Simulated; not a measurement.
# Relaxation around a Ra interstitial in RaF₂

A Ra interstitial in RaF₂, a crystal with space group Fm3̄m: neutral, in a supercell of 49 atoms. The atoms were relaxed with PBEsol.

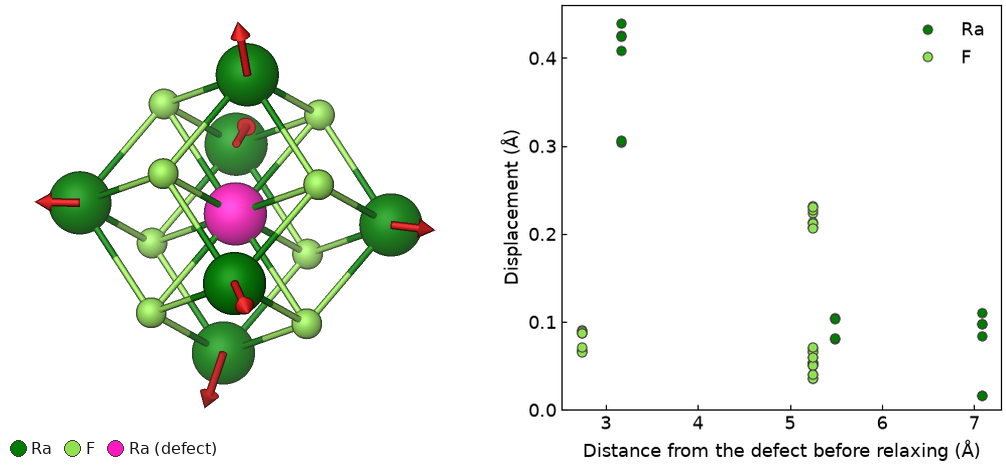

Left: the surroundings of the defect before relaxing, with arrows 3 times as long as the displacements. Right: how far each other atom moves.

The nearest neighbours of the Ra atom are eight F. Their distance from it shrinks from 2.74 to 2.67 Å on average. The largest displacement of another atom is 0.44 Å; beyond 5.5 Å, half the shortest distance between a defect and its periodic image, no atom moves by more than 0.12 Å.

The run (relaxation of atoms, PBEsol, Ra17F32, 49 atoms, k-mesh 1×1×1, cutoff 420 eV) took 6.8 min on 4 threads of Arm Neoverse V1, shared host.
